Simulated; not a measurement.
## Run report: C2H8AlN, single-point calculation

- system: C2H8AlN
- method: RKS PBE0-D4/def2-SVP

The geometry comes from this level: PBE0-D4/def2-SVP.

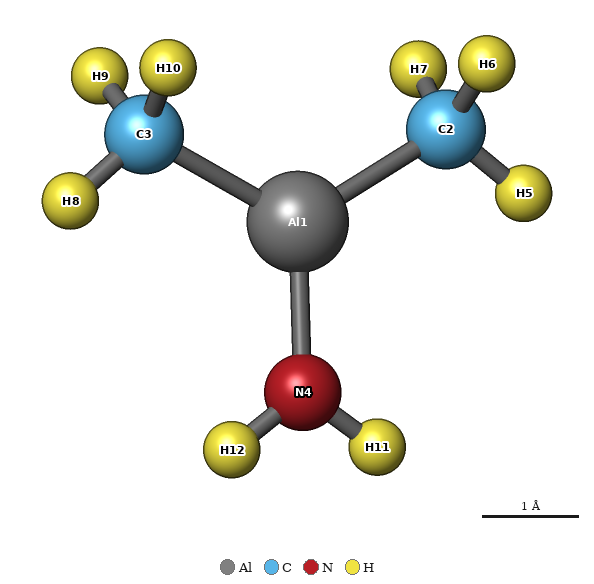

*The structure as given in the input (ball-and-stick view, seen at a tilt; atoms are numbered from 1 in the order of the input). Sticks mark near contacts.*

**Key numbers**

| quantity | value |
| --- | --- |
| outcome | converged |
| total energy | −10280.6925 eV |
| mean-field energy | −10280.5337 eV |
| dispersion energy | −0.1588 eV |
| SCF solution under orbital rotations | stable |
| HOMO | −7.00 eV |
| LUMO | 0.56 eV |
| hardware | 2 threads of Intel Xeon, 54 GiB of memory available, shared host |
| wall time | 1.2 s (CPU time 2 s) |
| peak memory | 0.2 GiB |

**Input**
```yaml
crystal:
  periodic: [false, false, false]
  atoms:
    - {symbol: Al, position_ang: [-0.095418, -0.163409, 0.001344]}
    - {symbol: C, position_ang: [1.862399, -0.216747, -0.014245]}
    - {symbol: C, position_ang: [-1.107412, 1.513514, 0.008766]}
    - {symbol: N, position_ang: [-0.990544, -1.700887, 0.007407]}
    - {symbol: H, position_ang: [2.268042, -1.241163, -0.026325]}
    - {symbol: H, position_ang: [2.280427, 0.294918, 0.870131]}
    - {symbol: H, position_ang: [2.267585, 0.310515, -0.895420]}
    - {symbol: H, position_ang: [-2.198753, 1.361367, 0.026949]}
    - {symbol: H, position_ang: [-0.872918, 2.122485, -0.881685]}
    - {symbol: H, position_ang: [-0.844099, 2.132910, 0.883627]}
    - {symbol: H, position_ang: [-0.568817, -2.622687, 0.005351]}
    - {symbol: H, position_ang: [-2.000491, -1.790825, 0.014090]}
basis:
  gaussian: {orbitals: def2-SVP, initial_orbitals: start.molden}
hamiltonian: {xc: pbe0, dispersion: d4}
scf: {omitted_lower_state_checks: [starts]}
output: {orbitals: {seedname: orbitals}}
```

Run as:
```bash
dft run in.yaml --threads 2 --pin off --events-out ev --progress --plain --max-ram 4352MiB
```

**What the program printed**
```
Functional definition: PBE0
  name "PBE0"
  cite "Adamo & Barone, J. Chem. Phys. 110, 6158 (1999) doi:10.1063/1.478522"
  cite "Perdew, Burke & Ernzerhof, Phys. Rev. Lett. 77, 3865 (1996) doi:10.1103/PhysRevLett.77.3865"
  parent pbe
  parameter a = 0.25
  parameter kappa = 0.804
  parameter beta = 0.06672455060314922
  exchange = (1 - a)*pbe_x(kappa = kappa, mu = beta*pi^2/3) + a*exact_x
  correlation = pbe_c(beta = beta)
these checks for a lower state are left out or cut short: starts
1178 factors; their error is unknown
mean field evaluation 1: about -10280.3106 eV, gradient 6.4e0 eV
mean field evaluation 2: about -10280.4370 eV, gradient 9.3e-2 eV
mean field evaluation 4: about -10280.5337 eV, gradient 1.1e-4 eV
mean field -10280.53366131 eV, -377.8026436571 hartree, gradient 1.0e-5 eV, S^2 0.000000; 0 other end points of the search recorded, 0 dependent functions left out
reference -10280.53369181 eV, -377.8026447778 hartree; 20, 20 occupied and 80, 80 virtual orbitals, 1178 factors
Total energy: -10280.69250304 eV, -377.8084809831 hartree
Checks for a lower state left out: starts
```

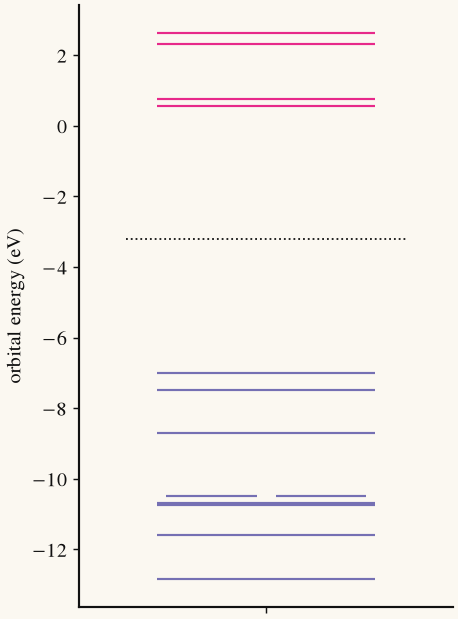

*Orbital energies near the frontier; the dotted line parts filled from empty levels, and levels within 0.02 eV of each other stand side by side.*

Highest filled −7.00 eV, lowest empty 0.56 eV, 7.56 eV apart.
